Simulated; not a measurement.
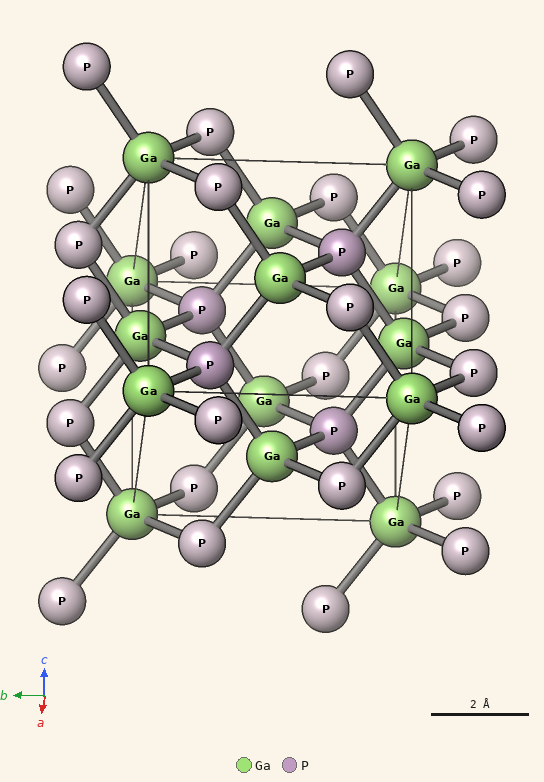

*The input geometry (ball-and-stick view of the cell 4 times as large as that of the calculation, set on its symmetry axes, seen at an oblique angle; neighbours outside the cell are drawn fainter).*

Near neighbours in the crystal (not all of them lie inside the picture): Ga has 4 P at 2.36 Å; P has 4 Ga at 2.36 Å.

## Single-point calculation of GaP

GaP (F-43m, 2 atoms in the cell), computed with DFT PBE, scalar-relativistic, plane waves, PAW, no spin polarisation.

The structure derives from an entry of the Crystallography Open Database.

## The input
```yaml
crystal:
  lattice:
    - [0.0, 2.72525, 2.72525]
    - [2.72525, 0.0, 2.72525]
    - [2.72525, 2.72525, 0.0]
  atoms:
    - { symbol: Ga, position: [0.0, 0.0, 0.0] }
    - { symbol: P, position: [0.25, 0.25, 0.25] }
basis:
  ecutwfc: 420
  ecutrho_ratio: 4
kpoints:
  mp_grid: { grid: [14, 14, 14] }
hamiltonian:
  xc: pbe
scf:
  occupations: { method: gaussian, width: 0.05 }
output:
  forces: true
  stress: true
  eigenvalues: true
```

Machine: 4 threads of AMD EPYC (Zen 3), 189 GiB of memory available, shared host.

Command:
```bash
dft run input.yaml --threads 4 --pin off --max-ram 10240MiB --backend cpu --events-out ev --progress --plain --runs-dir out
```

## Log
```
Engine: dft, x86_64-unknown-linux-gnu
Pseudopotentials: kind: paw
Pseudopotential: Ga, paw, valence charge 13, recommended cutoff 420 eV (normal), Ga.paw
Pseudopotential: P, paw, valence charge 5, recommended cutoff 420 eV (normal), P.paw
Functional definition: PBE
  parameter kappa = 0.804
  parameter beta = 0.06672455060314922
  exchange = pbe_x(kappa = kappa, mu = beta*pi^2/3)
  correlation = pbe_c(beta = beta)
Crystal: 2 atoms, lattice volume = 40.481 Å³
Basis set: ecut = 420 eV, 749 PW (Γ), exchange–correlation on 54×54×54 points (8 copies of the dense FFT grid, shifted against one another)
Bands: 13, of which v1, the nominal top of the filled ones, is band 9 counted from 1 (8 counted from 0)
Symmetry: 24 space group operations
Space group: F-43m (ITA 216), of the structure as read, at distance tolerance 3.4e-5 Å
k-points: 104 of 2744 (time reversal used)
Non-local potential: Ga, projectors of the file, l = 0: 2, l = 1: 2, l = 2: 3, l = 3: 1
Non-local potential: P, projectors of the file, l = 0: 2, l = 1: 2, l = 2: 2
PAW form: soft (Blöchl's): semilocal exchange-correlation on the pseudo side does not see the compensation charge
PAW one-centre angular grid: Ga, 590 points (default); XC on 64 Gauss nodes
PAW one-centre angular grid: P, 110 points (default); XC on 64 Gauss nodes
Initial density: superposition of atomic densities (neutral atoms: chi_scale 0, normalization atom), corrected by the library's trained network
Initial wavefunctions: pseudopotential atomic-orbital guess
Functional: x = pbe(κ = 0.804, μ = 0.2195149727645171), c = pbe(β = 0.06672455060314922)
SCF iter   1: F=—  HF=-4539.551354 eV  |F-HF|=—  |Δ(HF+E_count)|=         —  Δρ=1.61e-3  dr2=1.47e-3  ethr=1.77e-3  ⟨swp⟩=6.2  Hψ=8865  notcnv=0
preconditioner: auto → none  [insulator: Δε(μ)=1.580 eV  Ē_g=15.512 eV  σ=0.050 eV  W_gap=1.00  n_scr=14 (ndim 8)  ℏωp=24.8 eV  f_vac=0.011  D(μ)=0.00/eV (n_scr^D=0)  ε∞_Penn≈3.5]
SCF iter   2: F=—  HF=-4539.550461 eV  |F-HF|=—  |Δ(HF+E_count)|=   8.93e-4  Δρ=1.31e-3  dr2=4.72e-4  ethr=8.17e-6  ⟨swp⟩=2.3  Hψ=3323  notcnv=0
SCF iter   3: F=—  HF=-4539.550261 eV  |F-HF|=—  |Δ(HF+E_count)|=   2.00e-4  Δρ=4.22e-4  dr2=5.60e-5  ethr=2.62e-6  ⟨swp⟩=2.0  Hψ=2196  notcnv=0
SCF iter   4: F=—  HF=-4539.550306 eV  |F-HF|=—  |Δ(HF+E_count)|=   4.52e-5  Δρ=1.15e-4  dr2=3.80e-6  ethr=3.11e-7  ⟨swp⟩=2.0  Hψ=2248  notcnv=0
SCF iter   5: F=—  HF=-4539.550307 eV  |F-HF|=—  |Δ(HF+E_count)|=   1.35e-6  Δρ=3.24e-5  dr2=3.80e-7  ethr=2.11e-8  ⟨swp⟩=2.0  Hψ=2295  notcnv=0
SCF iter   6: F=-4539.550308 eV  HF=-4539.550308 eV  |F-HF|=2.24e-8  |Δ(HF+E_count)|=   4.24e-7  Δρ=9.47e-6  dr2=2.22e-8  ethr=5.56e-10  ⟨swp⟩=7.0  Hψ=7303  notcnv=0
SCF 1 converged in 6 iterations: F = -4539.550308 eV  dr2 = 2.22e-8
  greatest PAW one-centre occupation: 0.994 electrons in one spin orbital (limit 2), on the Ga atom at site 0 (counted from 0), in its partial waves of l = 2
```

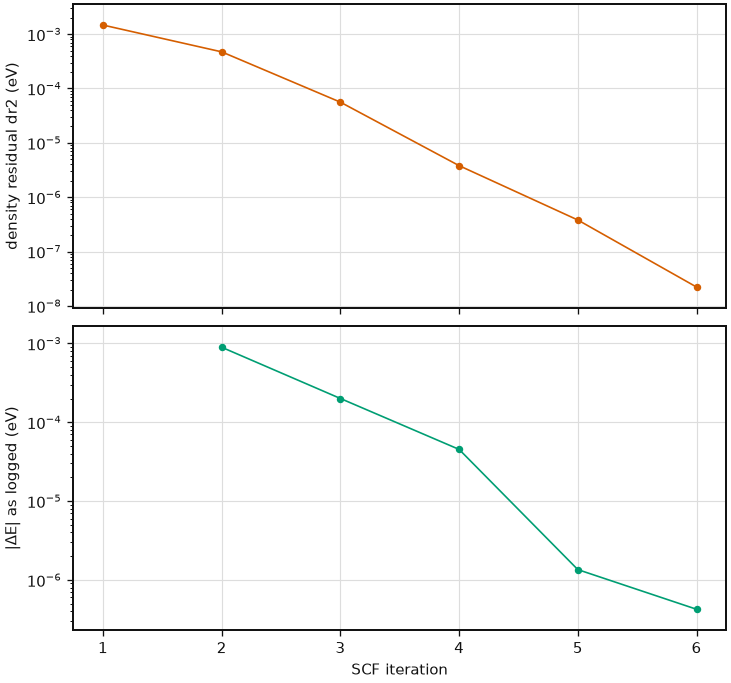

*Convergence of the self-consistent field: density residual dr2 and size of the energy change against the SCF iteration.*

The residual falls at every step.

```
SCF converged after 6 iterations
Free energy (F): -4539.550308 eV
Harris-Foulkes:  -4539.550308 eV  (|F-HF|=2.24e-8)
Internal energy: -4539.550308 eV  (E = F + TS)
E sigma→0 (E₀):  -4539.550308 eV
Fermi energy:    7.880243 eV
--- Per-component energies (eV) ---
  E_band       = -58.226743
  E_kinetic    = 186.302788
  E_local      = -2200.431612  (includes V_loc(G=0)·N_el)
  E_nonlocal   = 458.820976
  E_hartree    = 1017.529763
  E_xc         = -130.788130
  E_vxc        = -119.039897  (∫ρ·V_xc dr)
  E_paw        = -2558.339046  (= ΣΔE_a)
  E_vpaw       = -418.932422  (= ΣTr[D̂ρ^β])
  E_aug_tail   = -0.000104  (compensation charges beyond the density's cutoff)
  E_ewald      = -1312.644944
  E_smearing   = -0.000000  (= −TS)
  E_closure    = 0.000000  (closes the sum)
  Σ components = -4539.550308   (vs F -4539.550308, Δ=0.00e0)
--- Forces (eV/Å), atoms counted from 1 ---
  atom   1  Ga     0.00000000    -0.00000000    -0.00000000
  atom   2  P     -0.00000000     0.00000000     0.00000000
  max |Σ_I F_I| component: 1.67e-16 eV/Å
--- Stress (GPa, compression-positive) ---
        2.509561       0.000000      -0.000000
        0.000000       2.509561       0.000000
       -0.000000       0.000000       2.509561
  P = ⅓ Tr σ = 2.5096 GPa (25.096 kbar)
--- Band table (eV; the first three rows and the last of 104) ---
  k-point 0: bands = ["-7.4450", "-7.4450", "-7.4450", "-7.3453", "-7.3453", "-5.4076", "7.0844", "7.0844", "7.0844", "8.9132", "10.9705", "10.9705", "10.9705"]
  k-point 1: bands = ["-7.4498", "-7.4434", "-7.4434", "-7.3454", "-7.3454", "-5.3409", "6.3781", "7.0019", "7.0019", "9.3287", "11.0974", "11.0974", "11.1040"]
  k-point 2: bands = ["-7.4628", "-7.4390", "-7.4390", "-7.3453", "-7.3453", "-5.1442", "5.1332", "6.7959", "6.7959", "9.5362", "11.4047", "11.4047", "11.7757"]
  k-point 103: bands = ["-7.5457", "-7.4047", "-7.3850", "-7.3616", "-7.3355", "-2.3550", "0.5259", "3.5491", "3.6954", "11.4199", "11.5801", "13.5994", "13.6308"]
```

## Summary

```json
{"quantity": "outcome", "value": "converged"}
{"quantity": "space group (tolerance 0.01 Å)", "value": "F-43m (216)"}
{"quantity": "electrons treated", "value": "18"}
{"quantity": "free energy", "value": "−4539.5503 eV"}
{"quantity": "Fermi energy", "value": "7.880 eV"}
{"quantity": "gap on the k-point mesh", "value": "1.59 eV"}
{"quantity": "pressure", "value": "2.51 GPa"}
{"quantity": "largest force (length of the vector)", "value": "under 0.001 eV/Å"}
{"quantity": "wall time", "value": "3.7 s (CPU time 12 s)"}
{"quantity": "peak memory", "value": "0.41 GiB"}
```
